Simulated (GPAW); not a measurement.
# Core-hole calculation of the S K edge in TaS2 (R-3m), part 3 of 3

Aim: the near-edge shape at the S K edge of TaS2 (R-3m), and what the core hole does to it.

GPAW 26.7.0; X-ray absorption from dipole matrix elements to empty bands, plane-wave PAW LDA.

So far. Step 5 (Spectrum with XCH, S atom 2): Main maxima below 24 eV (height): 1.1 eV (1.10), 3.6 eV (1.79), 6.4 eV (1.17), 9.8 eV (1.40), 16.6 eV (0.91) and 21.6 eV (0.94).  Step 5 (Spectrum with XCH, S atom 2): The total-energy difference is 2473.55 eV. One term is added: -16.82 eV, since the hole is spin-paired here and a spin-polarised one costs that much less in the free atom (computed apart). The photon energy is then 2456.73 eV.

The database entry behind the starting cell has ideal inner coordinates that were not refined, so it need not match the best structure at ambient conditions.

## (7) Spectrum with XCH, S atom 2

A smaller cell brings the holes closer; here they are 3.3 Å apart.

Changed against the first core-hole run: supercell atoms from 9 to 3; the field's mesh follows (4×4×4 to 7×7×7).

xas.py

```python
import numpy as np
from ase import Atoms
from ase.parallel import parprint, paropen
from gpaw import GPAW, PW, FermiDirac, Mixer, MixerDif, setup_paths
from gpaw.test import gen
setup_paths.insert(0, '.')
gen('S', name='fch1s', xcname='LDA', corehole=(1, 0, 1), write_xml=True)
from gpaw.mpi import world
world.barrier()

atoms = Atoms('TaS2',
    cell=[[3.32, 0, 0],
     [-1.66, -2.87520434, 0],
     [0, 1.91680289, -6.09666667]],
    scaled_positions=[[0, 0, 0],
     [0.25, 0.5, 0.75],
     [0.75, 0.5, 0.25]],
    pbc=True)
atoms.calc = calc = GPAW(legacy_gpaw=True, mode=PW(430, force_complex_dtype=True), xc='LDA', setups={1: 'fch1s'},
    kpts={'size': (7, 7, 7), 'gamma': True}, occupations=FermiDirac(0.1),
    charge=-1, mixer=Mixer(0.1, 5, 50), maxiter=150,
    convergence={'density': 0.0001, 'eigenstates': 1e-6}, txt='scf.txt')
energy = atoms.get_potential_energy() + calc.get_reference_energy()
ef = calc.get_fermi_level()
out = dict(energy=energy, fermi=ef, forces=atoms.get_forces().tolist())
parprint(f'all-electron energy {energy:.4f} eV, Fermi level {ef:.4f} eV')
ev = np.array([[calc.get_eigenvalues(k, s) for k in range(len(calc.get_ibz_k_points()))] for s in range(calc.get_number_of_spins())])
out['homo'], out['lumo'], out['counts'] = ev[ev < ef].max(), ev[ev > ef].min(), sorted(set((ev < ef).sum((0, 2)).tolist()))
out['filled'] = (ev[:, 0] < ef).sum(1).tolist()

from ase.units import Ha
from gpaw.xas import dipole_matrix_elements
nb = int(calc.get_number_of_electrons() / 2) + 43
top = nb
nscf = calc.fixed_density(kpts={'size': (9, 9, 9), 'gamma': True},
    convergence={'eigenstates': 1.0}, txt='nscf.txt')
nscf.diagonalize_full_hamiltonian(nbands=nb)
cell = atoms.cell.array
ops = [cell.T @ U.T @ np.linalg.inv(cell.T) for U in nscf.wfs.kd.symmetry.op_scc]
E = np.arange(-6, 34, 0.1)
fwhm = np.interp(E, [4, 25], [0.9, 3.5])
Y, X, zero, highest = 0, 0, 1e9, 1e9
for spin in range(nscf.get_number_of_spins()):
    wfs = nscf.wfs
    mine = wfs.bd.get_slice()  # this rank's bands
    A = dipole_matrix_elements(wfs.setups[1])
    eps = np.zeros((wfs.kd.nibzkpts, nb))
    d = np.zeros((3, A.shape[1], wfs.kd.nibzkpts, nb), complex)
    for kpt in wfs.kpt_u:
        if kpt.s == spin and 1 in kpt.P_ani:
            eps[kpt.k, mine] = kpt.eps_n * Ha
            d[:, :, kpt.k, mine] = (kpt.weight * wfs.nspins / 2) ** 0.5 * np.inner(A, kpt.P_ani[1])
    world.sum(eps)
    world.sum(d)
    T = np.einsum('amkn,bmkn->abkn', d, d.conj()).real
    T = sum(np.einsum('ai,ijkn,bj->abkn', R, T, R) for R in ops) / len(ops)
    empty = eps > ef
    zero, highest = min(zero, eps[empty].min()), min(highest, eps[:, top - 1].min())
    lines = [(eps, T, empty)] if spin == 0 else lines + [(eps, T, empty)]
for eps, T, empty in lines:
    f = np.einsum('aakn->akn', T).reshape(3, -1)
    x = eps.ravel() - zero
    w = np.interp(x, E, fwhm) / 2.35482
    g = np.exp(-0.5 * ((E[:, None] - x) / w) ** 2) / (w * (2 * np.pi) ** 0.5)
    Y = Y + (f * empty.ravel()) @ g.T
    X = X + (f * ~empty.ravel()) @ g.T
out.update(E=E.round(2).tolist(), xas=Y.tolist(), xes=X.tolist(), zero=zero, valid=highest - zero, nk=len(eps), nb=nb)
for i in range(0, len(E), 10):
    parprint(f'{E[i]:7.2f}', *(f'{v:10.3e}' for v in Y[:, i]))
import json
with paropen('out.json', 'w') as f:
    json.dump(out, f)
```

Run with:

```
$ OMP_NUM_THREADS=1 mpirun -n 4 gpaw python xas.py
```

Numbers of over 12 decimals in the logs are rounded to 6 here.

Output:

```text
Input parameters:
  charge: -1
  convergence: {density: 0.0001,
                eigenstates: 1e-06}
  kpts: {gamma: True,
         size: (7, 7, 7)}
  maxiter: 150
  mixer: {backend: pulay,
          beta: 0.1,
          method: separate,
          nmaxold: 5,
          weight: 50}
  mode: {ecut: 430.0,
         force_complex_dtype: True,
         name: pw}
  occupations: {fixmagmom: False,
[...]
*p    :     0.277888
*d    :     0.000000
--------------------------------

Diagonalizing with gridspacing h=0.050

state   all-electron     PAW
-------------------------------
3s:      -1.141348    -1.142157
3p:      -0.722112    -0.722797
*d:                   -0.153507
*f:                   -0.016109
-------------------------------
all-electron energy -443121.4489 eV, Fermi level 8.0136 eV
[...]
32.00  2.309e-06  2.309e-06  3.472e-06
  33.00  2.545e-06  2.544e-06  3.651e-06
[key lines of the parts left out:]
Converged after 16 iterations.
Dipole moment: (-0.004227, 0.063130, -0.249924) |e|*Ang
Free energy:    -35.011131
Fermi level: 8.01357
```

Run time: 1.8 min. Hardware: 4 MPI ranks of Intel Xeon 6975P-C (Granite Rapids), shared host; peak memory 0.41 GiB; 7.2 min of CPU time.

These settings depart from the first run's and aren't meant as converged.

The scaled spectrum changes by 20 % r.m.s. Another feature, at 8.6 eV (1.61), becomes the highest below 16 eV; the one at 3.6 eV (1.79) is now at 3.3 eV (1.21).

```
E (eV)  first run  this run
  -2.0       0.00      0.00
  -0.5       0.10      0.10
   1.0       1.10      1.00
   2.5       0.68      0.78
   4.0       1.49      1.20
   5.5       0.86      1.45
   7.0       0.99      0.97
   8.5       1.28      1.60
  10.0       1.39      1.40
  11.5       1.13      0.88
  13.0       0.79      0.64
  14.5       0.69      0.71
  16.0       0.88      0.90
  17.5       0.88      0.85
  19.0       0.87      0.88
  20.5       0.92      0.96
  22.0       0.94      0.94
  23.5       0.83      0.76
  25.0       0.69      0.65
  26.5       0.68      0.70
  28.0       0.77      0.76
  29.5       0.86      0.84
  31.0       0.96      0.95
```

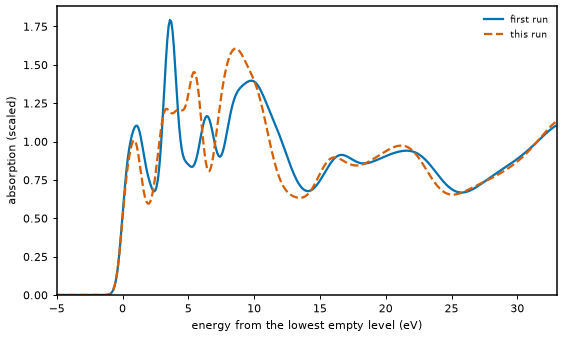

This run beside the first core-hole run.

## (8) With and without the hole

Both curves are counted from their own zero, so only the shift of weight within the empty states shows.

```
E (eV)  no hole   XCH
  -2.0     0.00  0.00
  -1.0     0.00  0.00
   0.0     0.38  0.52
   1.0     1.22  1.10
   2.0     0.94  0.76
   3.0     0.60  1.08
   4.0     1.61  1.49
   5.0     0.93  0.85
   6.0     0.78  1.06
   7.0     1.21  0.99
   8.0     0.97  1.09
   9.0     1.15  1.35
  10.0     1.32  1.39
  11.0     1.36  1.24
  12.0     1.29  1.02
  13.0     1.02  0.79
  14.0     0.78  0.68
  15.0     0.71  0.75
  16.0     0.81  0.88
  17.0     0.90  0.91
  18.0     0.86  0.86
  19.0     0.84  0.87
  20.0     0.87  0.91
  21.0     0.90  0.93
  22.0     0.91  0.94
  23.0     0.89  0.88
  24.0     0.82  0.78
  25.0     0.72  0.69
  26.0     0.65  0.67
  27.0     0.63  0.71
  28.0     0.66  0.77
  29.0     0.69  0.83
  30.0     0.73  0.89
  31.0     0.77  0.96
  32.0     0.83  1.04
```

With each curve scaled to its own mean, the area from −2 to 6 eV with the hole is 6.3 against 6.0, and the centre of weight from −1 to 20 eV moves by -0.1 eV (first and strongest maxima below 20 eV: 1.1 eV (1.22), 4.1 eV (1.61) and 11.2 eV (1.36) without the hole, 1.1 eV (1.10), 3.6 eV (1.79), 6.4 eV (1.17) and 9.8 eV (1.40) with it); the shape changes all the same, by 18 % r.m.s.

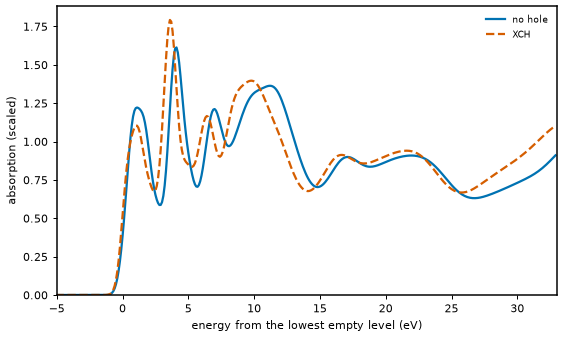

The S K edge with and without the core hole, each from its own zero; the highest intensity below 16 eV lies at 3.6 eV with the hole.

## (9) Outcome

```yaml
absorber_and_edge: S K, atom 2 of the ground-state input (counted from 1)
surroundings: 3 Ta at 2.45 Å (pyramidal, site symmetry 3m)
highest_intensity_below_16_ev: 3.6 eV above the zero, height 1.79
photon_energy_of_the_zero_with_the_added_terms: 2456.7 eV (raw 2473.6 eV; LDA puts this hole about 9 eV below PBE, itself good to a few eV)
```

What this shows: The S K edge of atom 2, with 3 Ta at 2.45 Å (pyramidal, site symmetry 3m), has its highest intensity of the first 16 eV at 3.6 eV above the zero, near 2460 eV in photon energy (LDA puts this hole about 9 eV below PBE, itself good to a few eV), 1.8 times the mean level of the first 20 eV (Gaussian full width 0.9 eV up to 4 eV, rising linearly to 3.5 eV at 25 eV). With each curve scaled to its own mean, the area from −2 to 6 eV with the hole is 6.3 against 6.0, and the centre of weight from −1 to 20 eV moves by -0.1 eV (first and strongest maxima below 20 eV: 1.1 eV (1.22), 4.1 eV (1.61) and 11.2 eV (1.36) without the hole, 1.1 eV (1.10), 3.6 eV (1.79), 6.4 eV (1.17) and 9.8 eV (1.40) with it); the shape changes all the same, by 18 % r.m.s. A cell with holes 3.3 Å apart changes the curve by 20 % r.m.s. (19 % after the best shift). At the S K edge of atom 2 polarisation matters most near 3.5 eV, where the curves differ by 1.3 on this scale. The primitive cell holds an odd number of electrons, so a spin-paired run has to come out metallic; that is right for a metal, but some such compounds are magnetic or distorted insulators. The holes are only 5.8 Å apart, so the shape is probably not converged with cell size; no larger cell was run here. The mesh is coarse (0.26 Å⁻¹ between points), so small maxima may be mesh ripples. The structure is a published determination, not relaxed.

[Banner, clock and machine lines of the logs are left out without a mark of their own.]

[Logs are printed without paths, hosts, clocks, repeated set-up lines and the standing remarks that a program may print on its own settings, such as how far it seeks lower states.]

[Hosts, paths, dates, database ids (printed as entryN), source tags and the programs' standing remarks are cut or masked in the printed files.]

[Lists of maxima count a maximum above −3 eV only where it reaches 4 % of the highest in the window and stands out from its surroundings by 2 % of it (1.5 % where it reaches 55 %); shoulders and weaker maxima are passed over, and of the rest the first, up to two pre-edge ones and the few strongest are named.]
